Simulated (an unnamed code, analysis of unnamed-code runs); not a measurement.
# RbMgF3 (Pm-3m), nudged elastic band: V_Rb hop (4.1 Å) (q = −1), part 3 of 4

Aim: the barrier of one jump in RbMgF3 (Pm-3m) at charge −1: V_Rb hop (4.1 Å). The model is a cell of 40 host atoms with 1 Rb taken out; Rb is the atom that moves.

unnamed code; plane-wave PAW DFT, r2SCAN; nudged elastic band between two relaxed defect structures at fixed charge in a uniform background.

So far: Set-up; Relaxation of the start point, charge −1; Relaxation of the end point, charge −1.

## 4. Nudged elastic band, charge −1

5 movable images are laid between the ends on a pair-potential path, which keeps atoms from colliding in the first guess. Each image feels the true force across the path and a spring force along it. The highest image is set to climb to the top of the path.

This step: plane-wave PAW DFT, r2SCAN; nudged elastic band between two relaxed defect structures at fixed charge in a uniform background.

File qm1.neb/input.yaml:

```yaml
crystal:
  lattice:
    - [8.12006156, 0.0, 0.0]
    - [0.0, 8.12006156, 0.0]
    - [0.0, 0.0, 8.12006156]
  atoms:
    - { symbol: Rb, position: [-0.00013959, -0.00031978, -8.206e-05] }
    - { symbol: Mg, position: [0.25349608, 0.25330702, 0.25354987] }
    - { symbol: F, position: [-0.000143, 0.24960351, 0.24983408] }
    - { symbol: F, position: [0.24978912, -0.00033539, 0.2498389] }
    - { symbol: F, position: [0.24978867, 0.24960847, -9.282e-05] }
    - { symbol: Rb, position: [-0.00015629, -0.00033752, 0.49991317] }
    - { symbol: Mg, position: [0.25350184, 0.25332052, 0.74626239] }
    - { symbol: F, position: [-0.00014898, 0.24959489, 0.7499875] }
    - { symbol: F, position: [0.24978864, -0.00033435, 0.74998694] }
    - { symbol: F, position: [0.24589929, 0.24571087, 0.49991049] }
    - { symbol: Rb, position: [-0.00015103, 0.49967271, -0.0001008] }
    - { symbol: Mg, position: [0.25351302, 0.74602227, 0.2535623] }
    - { symbol: F, position: [-0.00013803, 0.7497332, 0.24983496] }
    - { symbol: F, position: [0.24592131, 0.49966438, 0.24598992] }
    - { symbol: F, position: [0.2497972, 0.7497336, -8.556e-05] }
    - { symbol: Rb, position: [-0.00014355, 0.49967237, 0.49992177] }
    - { symbol: Mg, position: [0.25350231, 0.74603515, 0.74625973] }
    - { symbol: F, position: [-0.00014032, 0.74973427, 0.74999111] }
    - { symbol: F, position: [0.24591993, 0.49966798, 0.75384594] }
    - { symbol: F, position: [0.24591973, 0.75360932, 0.49991427] }
    - { symbol: Rb, position: [0.49986722, -0.00033853, -9.627e-05] }
    - { symbol: Mg, position: [0.74620768, 0.25330753, 0.25355235] }
    - { symbol: F, position: [0.49985149, 0.24572222, 0.24597882] }
    - { symbol: F, position: [0.7499362, -0.00033598, 0.24984989] }
    - { symbol: F, position: [0.74991367, 0.2495825, -9.611e-05] }
    - { symbol: Rb, position: [0.49987696, -0.00032351, 0.49990859] }
    - { symbol: Mg, position: [0.74620552, 0.25332022, 0.74625948] }
    - { symbol: F, position: [0.49984953, 0.24572498, 0.75383064] }
    - { symbol: F, position: [0.74993221, -0.00033737, 0.74996345] }
    - { symbol: F, position: [0.75379156, 0.24573676, 0.49990693] }
    - { symbol: Rb, position: [0.49985511, 0.49968303, -9.431e-05] }
    - { symbol: Mg, position: [0.7462254, 0.74601566, 0.25354719] }
    - { symbol: F, position: [0.49986436, 0.75360738, 0.2459895] }
    - { symbol: F, position: [0.75378816, 0.49966083, 0.24595169] }
    - { symbol: F, position: [0.74991991, 0.74975059, -9.86e-05] }
    - { symbol: Mg, position: [0.7462101, 0.74602242, 0.74625905] }
    - { symbol: F, position: [0.49985223, 0.75358411, 0.75382475] }
    - { symbol: F, position: [0.75378036, 0.49966767, 0.75383745] }
    - { symbol: F, position: [0.75379343, 0.75356691, 0.49989724] }
total_charge: -1
basis:
  ecutwfc: 500
  xc_grid: 2
hamiltonian:
  xc: r2scan
kpoints:
  mp_grid: { grid: [1, 1, 1] }
scf:
  occupations: { method: fixed }
  max_iter: 100
output:
  forces: true
neb:
  images: 5
  f_tol: 0.03
  climbing: true
  initial_path: idpp
  max_iterations: 45
  order_check: false
  final_atoms:
    - { symbol: Rb, position: [-0.00015313, 0.00080245, -9.616e-05] }
    - { symbol: Mg, position: [0.25349994, 0.24714282, 0.25355022] }
[... 6 atom lines left out ...]
    - { symbol: F, position: [0.24590135, 0.00077682, 0.75385424] }
[... 2 atom lines left out ...]
    - { symbol: Mg, position: [0.25349303, 0.7544333, 0.25354855] }
[... 4 atom lines left out ...]
    - { symbol: Mg, position: [0.2534964, 0.75443505, 0.74626425] }
[... 2 atom lines left out ...]
    - { symbol: F, position: [0.24589569, 0.74684033, 0.49991075] }
[... 3 atom lines left out ...]
    - { symbol: F, position: [0.75378115, 0.00078341, 0.24597629] }
[... 1 atom line left out ...]
    - { symbol: Rb, position: [0.49985758, -0.4992014, 0.49991121] }
[... 2 atom lines left out ...]
    - { symbol: F, position: [0.75379006, 0.00078127, 0.75383494] }
[... 2 atom lines left out ...]
    - { symbol: Mg, position: [0.74621126, 0.75443234, 0.25354852] }
    - { symbol: F, position: [0.49985099, 0.746831, 0.24596136] }
[... 2 atom lines left out ...]
    - { symbol: Mg, position: [0.74621333, 0.75443245, 0.74626919] }
    - { symbol: F, position: [0.49985266, 0.74685255, 0.75384845] }
[... 1 atom line left out ...]
    - { symbol: F, position: [0.75380392, 0.74683045, 0.49990877] }
```

Command:

```bash
dft run input.yaml --threads 4 --pin off --max-ram 7536MiB --backend cpu --events-out ev --progress --plain --runs-dir out
```

Numbers of over 12 decimals in the logs are rounded to 6 here.

The program printed:

```text
[...]
Warning: neb: disabling space-group detection — the band's intermediate images generally break the endpoint symmetry, so no spatial operation reduces the k-mesh or symmetrises the density, except that a semilocal band can use its path's symmetry ahead of [...]
[...]
parallel-image band execution: 4 concurrent image workers
NEB image 0
Crystal: 39 atoms, lattice volume = 535.400 Å³
Basis set: ecut = 500 eV, 13613 PW (Γ), exchange–correlation on 120×120×120 points (8 copies of the dense FFT grid, shifted against one another)
Bands: 195, of which v1, the nominal top of the filled ones, is band 156 counted from 1 (155 counted from 0)
Symmetry: 1 space group operations
k-points: 1
[...]
SCF iter   1: F=-57853.951046 eV  HF=-57853.125977 eV  |F-HF|=8.25e-1  |Δ(HF+E_count)|=         —  Δρ=5.88e-3  dr2=1.29e-1  dr2_τ=7.08e-1  ethr=1.77e-3  ⟨swp⟩=5.0  Hψ=614  notcnv=0  defer=37
[...]
SCF iter   9: F=-57853.989587 eV  HF=-57853.989587 eV  |F-HF|=2.43e-8  |Δ(HF+E_count)|=   3.86e-7  Δρ=2.24e-6  dr2=2.78e-8  dr2_τ=2.86e-9  ethr=3.21e-11  ⟨swp⟩=4.0  Hψ=629  notcnv=0
SCF 1 converged in 9 iterations: F = -57853.989587 eV  dr2 = 2.78e-8
[...]
NSCF: frozen V_eff on 1 k-points
NEB image 6
SCF iter   1: F=-57853.951366 eV  HF=-57853.126211 eV  |F-HF|=8.25e-1  |Δ(HF+E_count)|=         —  Δρ=5.88e-3  dr2=1.29e-1  dr2_τ=7.08e-1  ethr=1.77e-3  ⟨swp⟩=5.0  Hψ=614  notcnv=0  defer=37
[...]
SCF iter   9: F=-57853.989499 eV  HF=-57853.989499 eV  |F-HF|=2.29e-8  |Δ(HF+E_count)|=   3.90e-7  Δρ=2.26e-6  dr2=2.83e-8  dr2_τ=2.86e-9  ethr=3.21e-11  ⟨swp⟩=4.0  Hψ=629  notcnv=0
SCF 2 converged in 9 iterations: F = -57853.989499 eV  dr2 = 2.83e-8
[...]
NEB end point (image 0): max|allowed force component| = 1.562e-3 eV/Å (the criterion of neb.relax_end_points is 1.000e-2)
NEB end point (image 6): max|allowed force component| = 2.001e-3 eV/Å (the criterion of neb.relax_end_points is 1.000e-2)
NEB image 1
SCF iter   1: F=-57853.073303 eV  HF=-57852.244462 eV  |F-HF|=8.29e-1  |Δ(HF+E_count)|=         —  Δρ=5.84e-3  dr2=1.30e-1  dr2_τ=7.15e-1  ethr=1.77e-3  ⟨swp⟩=5.0  Hψ=583  notcnv=0  defer=36
[...]
SCF iter   9: F=-57853.104194 eV  HF=-57853.104194 eV  |F-HF|=3.38e-8  |Δ(HF+E_count)|=   3.75e-7  Δρ=2.65e-6  dr2=3.80e-8  dr2_τ=5.58e-9  ethr=3.21e-11  ⟨swp⟩=4.0  Hψ=635  notcnv=0
SCF 3 converged in 9 iterations: F = -57853.104194 eV  dr2 = 3.80e-8
NEB image 2
SCF iter   1: F=-57851.128518 eV  HF=-57850.284269 eV  |F-HF|=8.44e-1  |Δ(HF+E_count)|=         —  Δρ=5.89e-3  dr2=1.36e-1  dr2_τ=7.35e-1  ethr=1.77e-3  ⟨swp⟩=5.0  Hψ=627  notcnv=0  defer=37
[...]
SCF iter   9: F=-57851.175985 eV  HF=-57851.175985 eV  |F-HF|=2.55e-8  |Δ(HF+E_count)|=   2.21e-7  Δρ=1.66e-6  dr2=1.57e-8  dr2_τ=1.51e-9  ethr=3.21e-11  ⟨swp⟩=4.0  Hψ=634  notcnv=0
SCF 4 converged in 9 iterations: F = -57851.175985 eV  dr2 = 1.57e-8
NEB image 3
SCF iter   1: F=-57849.964767 eV  HF=-57849.105956 eV  |F-HF|=8.59e-1  |Δ(HF+E_count)|=         —  Δρ=5.98e-3  dr2=1.44e-1  dr2_τ=7.47e-1  ethr=1.77e-3  ⟨swp⟩=5.0  Hψ=627  notcnv=0  defer=37
[...]
SCF iter   9: F=-57850.018458 eV  HF=-57850.018458 eV  |F-HF|=1.75e-8  |Δ(HF+E_count)|=   1.31e-7  Δρ=1.61e-6  dr2=1.20e-8  dr2_τ=1.40e-9  ethr=3.21e-11  ⟨swp⟩=5.0  Hψ=636  notcnv=0
SCF 5 converged in 9 iterations: F = -57850.018458 eV  dr2 = 1.20e-8
NEB image 4
SCF iter   1: F=-57851.138086 eV  HF=-57850.294100 eV  |F-HF|=8.44e-1  |Δ(HF+E_count)|=         —  Δρ=5.89e-3  dr2=1.34e-1  dr2_τ=7.34e-1  ethr=1.77e-3  ⟨swp⟩=5.0  Hψ=607  notcnv=0  defer=37
[...]
SCF iter   9: F=-57851.175260 eV  HF=-57851.175260 eV  |F-HF|=2.30e-8  |Δ(HF+E_count)|=   2.41e-7  Δρ=1.79e-6  dr2=1.74e-8  dr2_τ=1.56e-9  ethr=3.21e-11  ⟨swp⟩=4.0  Hψ=632  notcnv=0
SCF 6 converged in 9 iterations: F = -57851.175260 eV  dr2 = 1.74e-8
NEB image 5
SCF iter   1: F=-57853.065629 eV  HF=-57852.237530 eV  |F-HF|=8.28e-1  |Δ(HF+E_count)|=         —  Δρ=5.88e-3  dr2=1.32e-1  dr2_τ=7.15e-1  ethr=1.77e-3  ⟨swp⟩=5.0  Hψ=615  notcnv=0  defer=36
[...]
SCF iter   9: F=-57853.103692 eV  HF=-57853.103692 eV  |F-HF|=2.93e-8  |Δ(HF+E_count)|=   3.68e-7  Δρ=2.14e-6  dr2=2.57e-8  dr2_τ=2.55e-9  ethr=3.21e-11  ⟨swp⟩=4.0  Hψ=634  notcnv=0
SCF 7 converged in 9 iterations: F = -57853.103692 eV  dr2 = 2.57e-8
NEB iter   1: max|band force component| = 3.397e0 eV/Å  barrier→ = 3.9711 eV  barrier← = 3.9710 eV  Δτ_max = 0.1993 Å  (63 SCF iters)
NEB image 1
[...]
iter 1 solved again at ethr=2.35e-4 eV; its pass at ethr=3.10e-3 eV (dr2=7.32e-1 eV) is discarded
[...]
SCF iter   8: F=-57853.167308 eV  HF=-57853.167308 eV  |F-HF|=2.02e-8  |Δ(HF+E_count)|=   1.92e-7  Δρ=3.52e-6  dr2=3.88e-8  dr2_τ=5.89e-9  ethr=3.21e-11  ⟨swp⟩=3.0  Hψ=755  notcnv=0
SCF 8 converged in 8 iterations: F = -57853.167308 eV  dr2 = 3.88e-8
NEB image 2
[...]
SCF iter   8: F=-57851.521919 eV  HF=-57851.521919 eV  |F-HF|=3.18e-8  |Δ(HF+E_count)|=   1.21e-7  Δρ=3.66e-6  dr2=4.60e-8  dr2_τ=5.85e-9  ethr=3.21e-11  ⟨swp⟩=3.0  Hψ=744  notcnv=0
SCF 9 converged in 8 iterations: F = -57851.521919 eV  dr2 = 4.60e-8
NEB image 3
[...]
SCF iter   8: F=-57850.504770 eV  HF=-57850.504770 eV  |F-HF|=4.05e-8  |Δ(HF+E_count)|=   7.64e-8  Δρ=3.47e-6  dr2=4.60e-8  dr2_τ=5.02e-9  ethr=3.21e-11  ⟨swp⟩=3.0  Hψ=772  notcnv=0
SCF 10 converged in 8 iterations: F = -57850.504770 eV  dr2 = 4.60e-8
NEB image 4
[...]
SCF iter   8: F=-57851.521019 eV  HF=-57851.521019 eV  |F-HF|=3.17e-8  |Δ(HF+E_count)|=   1.21e-7  Δρ=3.66e-6  dr2=4.60e-8  dr2_τ=5.86e-9  ethr=3.21e-11  ⟨swp⟩=4.0  Hψ=768  notcnv=0
SCF 11 converged in 8 iterations: F = -57851.521019 eV  dr2 = 4.60e-8
NEB image 5
[...]
SCF iter   8: F=-57853.166761 eV  HF=-57853.166761 eV  |F-HF|=2.07e-8  |Δ(HF+E_count)|=   1.97e-7  Δρ=3.53e-6  dr2=3.93e-8  dr2_τ=5.97e-9  ethr=3.21e-11  ⟨swp⟩=3.0  Hψ=762  notcnv=0
SCF 12 converged in 8 iterations: F = -57853.166761 eV  dr2 = 3.93e-8
NEB iter   2: max|band force component| = 8.827e-1 eV/Å  barrier→ = 3.4848 eV  barrier← = 3.4847 eV  Δτ_max = 0.1196 Å  (40 SCF iters)
NEB image 1
[...]
SCF iter   8: F=-57853.299380 eV  HF=-57853.299380 eV  |F-HF|=1.71e-8  |Δ(HF+E_count)|=  8.15e-10  Δρ=3.47e-6  dr2=3.89e-8  dr2_τ=4.12e-9  ethr=3.21e-11  ⟨swp⟩=4.0  Hψ=635  notcnv=0
SCF 13 converged in 8 iterations: F = -57853.299380 eV  dr2 = 3.89e-8
NEB image 2
[...]
SCF 17 converged in 8 iterations: F = -57853.298716 eV  dr2 = 3.83e-8
NEB iter   3: max|band force component| = 5.964e-1 eV/Å  barrier→ = 3.2116 eV  barrier← = 3.2115 eV  Δτ_max = 0.0491 Å  (40 SCF iters)
[...]
NEB iter   4: max|band force component| = 1.272e-1 eV/Å  barrier→ = 3.1156 eV  barrier← = 3.1155 eV  CI = image 3  Δτ_max = 0.0162 Å  (38 SCF iters)
[...]
NEB iter   5: max|band force component| = 3.257e-2 eV/Å  barrier→ = 3.1059 eV  barrier← = 3.1058 eV  CI = image 3  Δτ_max = 0.0065 Å  (33 SCF iters)
NEB image 1
[...]
SCF iter   5: F=-57853.330279 eV  HF=-57853.330279 eV  |F-HF|=1.08e-9  |Δ(HF+E_count)|=   1.35e-7  Δρ=2.77e-6  dr2=5.05e-8  dr2_τ=3.75e-9  ethr=3.21e-11  ⟨swp⟩=4.0  Hψ=659  notcnv=0
SCF 28 converged in 5 iterations: F = -57853.330279 eV  dr2 = 5.05e-8
NEB image 2
[...]
SCF iter   5: F=-57851.828553 eV  HF=-57851.828553 eV  |F-HF|=3.01e-9  |Δ(HF+E_count)|=   2.55e-7  Δρ=3.39e-6  dr2=7.35e-8  dr2_τ=5.89e-9  ethr=3.21e-11  ⟨swp⟩=3.0  Hψ=695  notcnv=0
SCF 29 converged in 5 iterations: F = -57851.828553 eV  dr2 = 7.35e-8
NEB image 3
[...]
SCF iter   5: F=-57850.884255 eV  HF=-57850.884255 eV  |F-HF|=1.24e-9  |Δ(HF+E_count)|=   3.52e-7  Δρ=3.84e-6  dr2=9.99e-8  dr2_τ=7.84e-9  ethr=3.21e-11  ⟨swp⟩=3.0  Hψ=695  notcnv=0
SCF 30 converged in 5 iterations: F = -57850.884255 eV  dr2 = 9.99e-8
NEB image 4
[...]
SCF iter   5: F=-57851.828275 eV  HF=-57851.828275 eV  |F-HF|=2.98e-9  |Δ(HF+E_count)|=   2.57e-7  Δρ=3.40e-6  dr2=7.38e-8  dr2_τ=5.90e-9  ethr=3.21e-11  ⟨swp⟩=3.0  Hψ=695  notcnv=0
SCF 31 converged in 5 iterations: F = -57851.828275 eV  dr2 = 7.38e-8
NEB image 5
[...]
SCF iter   5: F=-57853.329885 eV  HF=-57853.329885 eV  |F-HF|=7.86e-10  |Δ(HF+E_count)|=   1.36e-7  Δρ=2.76e-6  dr2=4.96e-8  dr2_τ=3.72e-9  ethr=3.21e-11  ⟨swp⟩=4.0  Hψ=659  notcnv=0
SCF 32 converged in 5 iterations: F = -57853.329885 eV  dr2 = 4.96e-8
NEB image 1
[...]
NEB image 2
[...]
NEB image 4
[...]
NEB image 5
[...]
NEB image 3
[...]
the search or the solves at the SCF's close seem to have found levels that the self-consistency loop had missed (the run counts 2). By its estimate they hold under 1e-12 electrons; where the run keeps them, the occupations were computed again with them
NEB iter   6: max|band force component| = 1.561e-2 eV/Å  barrier→ = 3.1053 eV  barrier← = 3.1052 eV  CI = image 3  Δτ_max = 0.0000 Å  (25 SCF iters)
NEB image 3
[...]
SCF iter   2: F=-57850.884255 eV  HF=-57850.884255 eV  |F-HF|=4.13e-9  |Δ(HF+E_count)|=   9.98e-9  Δρ=2.38e-6  dr2=4.01e-8  dr2_τ=1.70e-9  ethr=3.20e-11  ⟨swp⟩=3.0  Hψ=503  notcnv=0
SCF 33 converged in 2 iterations: F = -57850.884255 eV  dr2 = 4.01e-8
[...]
the band table was solved once a step of the walk had ended and its energy, with any forces and stress, was formed, with the checks that follow a solve (648 applications of the Hamiltonian). They found nothing against the state; [...]
SCF converged after 2 iterations
Free energy (F): -57850.884255 eV
[...]
Internal energy: -57850.884255 eV  (E = F + TS)
E sigma→0 (E₀):  -57850.884255 eV
Fermi energy:    2.189161 eV
[...]
--- Forces (eV/Å), atoms counted from 1 ---
  atom   1  Rb     0.00348648    -0.00359875     0.00081484
  atom   2  Mg     0.00682387    -0.00006447     0.00490744
  [... 9 atoms left out ...]
  atom  12  Mg     0.00159333    -0.00007472     0.00832362
  [... 4 atoms left out ...]
  atom  17  Mg    -0.00186946    -0.00007867    -0.00678158
  [... 2 atoms left out ...]
  atom  20  F      0.01555481    -0.00009918    -0.00186475
  [... 5 atoms left out ...]
  atom  26  Rb    -0.00086026     0.00001256     0.00390566
  [... 2 atoms left out ...]
  atom  29  F      0.00157767    -0.00141575    -0.00101280
  [... 2 atoms left out ...]
  atom  32  Mg    -0.00138998    -0.00005138    -0.00022532
  atom  33  F     -0.00440931    -0.00008419     0.00339052
  [... 2 atoms left out ...]
  atom  36  Mg    -0.00063802    -0.00006930    -0.00087408
  atom  37  F     -0.00310114    -0.00007710    -0.00513396
  [... 1 atom left out ...]
  atom  39  F     -0.00051563    -0.00004681    -0.00050365
  max |Σ_I F_I| component: 2.17e-3 eV/Å
--- Band table (eV) ---
[...]
this run last wrote the band of iteration 6 to <dir>
--- NEB band (7 images, 6 band iterations, 239 SCF iterations) ---
  forward barrier  = 3.105333 eV
  backward barrier = 3.105245 eV
  climbing image's point = of an order that was not read
  energies are F+E_penalty+E_count in eV, relative to image 0
  image     s (Å)  Δ vs image 0  max|band force component| (eV/Å)
      0    0.0000      0.000000                                 —
      1    0.7424      0.659309                          5.659e-3
      2    1.4847      2.161034                          7.910e-3
  *   3    2.2270      3.105333                          1.561e-2
      4    2.9692      2.161312                          7.851e-3
      5    3.7114      0.659703                          5.740e-3
      6    4.4537      0.000088                                 —
  climbing-image geometry (image 3):
  cell:  # Å, volume = 535.3995 Å³
    - [8.12006156, 0.0, 0.0]
    - [0.0, 8.12006156, 0.0]
    - [0.0, 0.0, 8.12006156]
  atoms:
    - { symbol: Rb, position: [-0.000242, 0.011398, -0.000118] }
    - { symbol: Mg, position: [0.258604, 0.250223, 0.258670] }
    - { symbol: F, position: [7.438394865070582e-6, 0.250232, 0.249726] }
    - { symbol: F, position: [0.250841, -0.003410, 0.250815] }
    - { symbol: F, position: [0.249871, 0.250232, -5.1351879801733315e-5] }
    - { symbol: Rb, position: [-0.000158, 0.009279, 0.499940] }
    - { symbol: Mg, position: [0.258595, 0.250223, 0.741132] }
    - { symbol: F, position: [-1.1449554672578116e-5, 0.250231, 0.750123] }
    - { symbol: F, position: [0.250776, -0.003348, 0.749084] }
    - { symbol: F, position: [0.245309, 0.250231, 0.499902] }
    - { symbol: Rb, position: [-0.000240, 0.489067, -0.000117] }
    - { symbol: Mg, position: [0.239032, 0.750220, 0.239076] }
    - { symbol: F, position: [-0.000236, 0.750232, 0.235671] }
    - { symbol: F, position: [0.250840, 0.503851, 0.250814] }
    - { symbol: F, position: [0.235226, 0.750231, -0.000102] }
    - { symbol: Rb, position: [-0.000159, 0.491191, 0.499939] }
    - { symbol: Mg, position: [0.239082, 0.750219, 0.760692] }
    - { symbol: F, position: [-0.000244, 0.750229, 0.764164] }
    - { symbol: F, position: [0.250776, 0.503787, 0.749085] }
    - { symbol: F, position: [0.202675, 0.750228, 0.500013] }
    - { symbol: Rb, position: [0.499987, 0.009414, -9.728890099451098e-5] }
    - { symbol: Mg, position: [0.741100, 0.250220, 0.258687] }
    - { symbol: F, position: [0.499850, 0.250230, 0.245485] }
    - { symbol: F, position: [0.749090, -0.003214, 0.250624] }
    - { symbol: F, position: [0.750019, 0.250229, -7.059255478590353e-5] }
    - { symbol: Rb, position: [0.499418, -0.249777, 0.499784] }
    - { symbol: Mg, position: [0.741076, 0.250219, 0.741086] }
    - { symbol: F, position: [0.499834, 0.250228, 0.754370] }
    - { symbol: F, position: [0.749089, -0.003189, 0.749206] }
    - { symbol: F, position: [0.754564, 0.250225, 0.499888] }
    - { symbol: Rb, position: [0.499987, 0.491056, -9.771107266583491e-5] }
    - { symbol: Mg, position: [0.760489, 0.750217, 0.239206] }
    - { symbol: F, position: [0.500120, 0.750228, 0.203037] }
    - { symbol: F, position: [0.749092, 0.503649, 0.250623] }
    - { symbol: F, position: [0.764479, 0.750229, -0.000113] }
    - { symbol: Mg, position: [0.760460, 0.750216, 0.760579] }
    - { symbol: F, position: [0.500054, 0.750228, 0.796634] }
    - { symbol: F, position: [0.749089, 0.503622, 0.749207] }
    - { symbol: F, position: [0.796193, 0.750226, 0.499947] }
```

The job ended after 4.7 min (4 threads of Arm Neoverse V1, shared host; peak memory 2.4 GiB).

Reading the cycles: dr2 is the Hartree energy of the density residual (eV), the measure of convergence; HF is the Harris–Foulkes estimate of the energy, which meets the free energy F at convergence.

The path, image by image:

```csv
image,path (Å),energy (eV),"Rb26: x, y, z (Å)"
0,0.000,0.0000,"4.059, -0.003, 4.059"
1,0.742,0.6593,"4.057, -0.621, 4.059"
2,1.485,2.1610,"4.056, -1.301, 4.059"
3,2.227,3.1053,"4.055, -2.028, 4.058"
4,2.969,2.1613,"4.056, -2.756, 4.059"
5,3.711,0.6597,"4.057, -3.435, 4.059"
6,4.454,0.0001,"4.059, -4.054, 4.059"
```

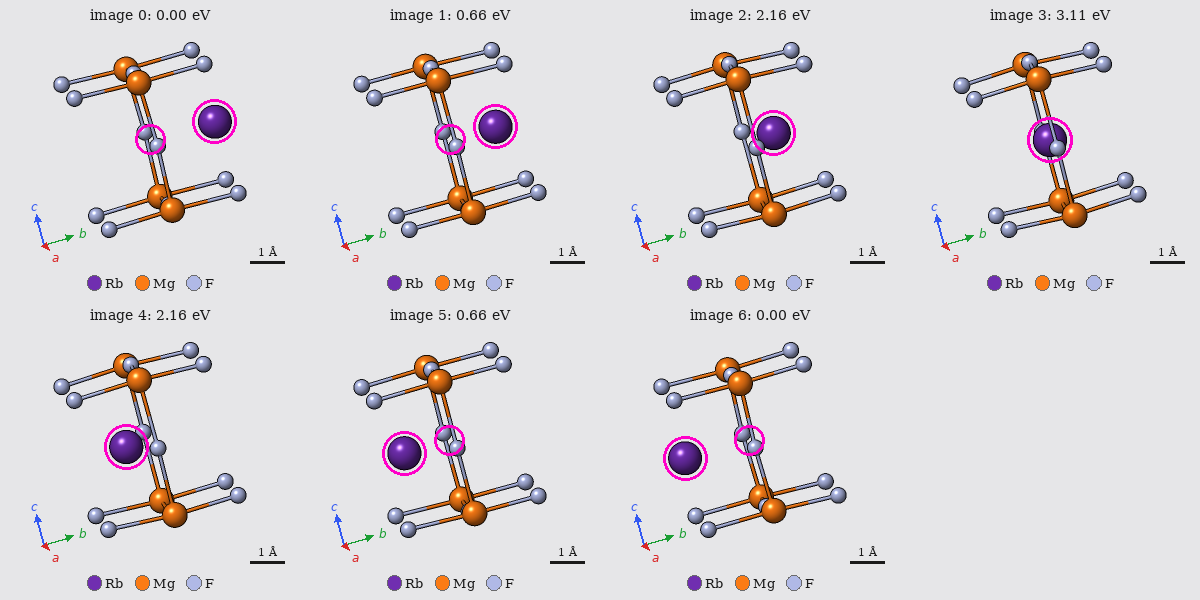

Images along the path; Rb26 is ringed. A ring with no atom in it marks the middle of the ideal hop.

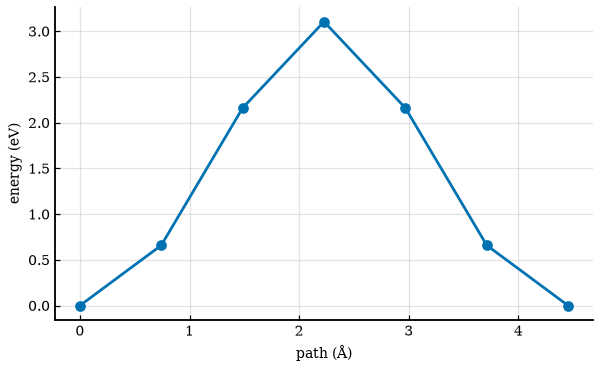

Energy along the path.

This step gave:

```yaml
free_energy: -57850.8843 eV
barrier_forward: 3.105 eV
barrier_backward: 3.105 eV
end_less_start: 8.80e-5 eV
hop_length: 4.051 Å
```

Track of the atom that was set to move:

```csv
image,x (Å),y (Å),z (Å),nearest neighbour,distance (Å)
0,4.059,-0.003,4.059,F,2.871
1,4.057,-0.621,4.059,F,2.635
2,4.056,-1.301,4.059,F,2.466
3,4.055,-2.028,4.058,F,2.41
4,4.056,-2.756,4.059,F,2.466
5,4.057,-3.435,4.059,F,2.635
6,4.059,-4.054,4.059,F,2.871
```

The band met its tolerance of 0.03 eV/Å after 6 iterations, with image 3 on top (the start counts as 0). Rb26, which moves farthest between the ends, has 12 F at 2.87 Å nearest at the start and 4 F at 2.41 Å at the top.

(Continued in part 4 of 4.)

[Logs are printed without paths, hosts, clocks, repeated set-up lines and the standing remarks that a program may print on its own settings, such as how far it seeks lower states.]

[Hosts, paths, dates, database ids (printed as entryN), source tags and the programs' standing remarks are cut or masked in the printed files.]
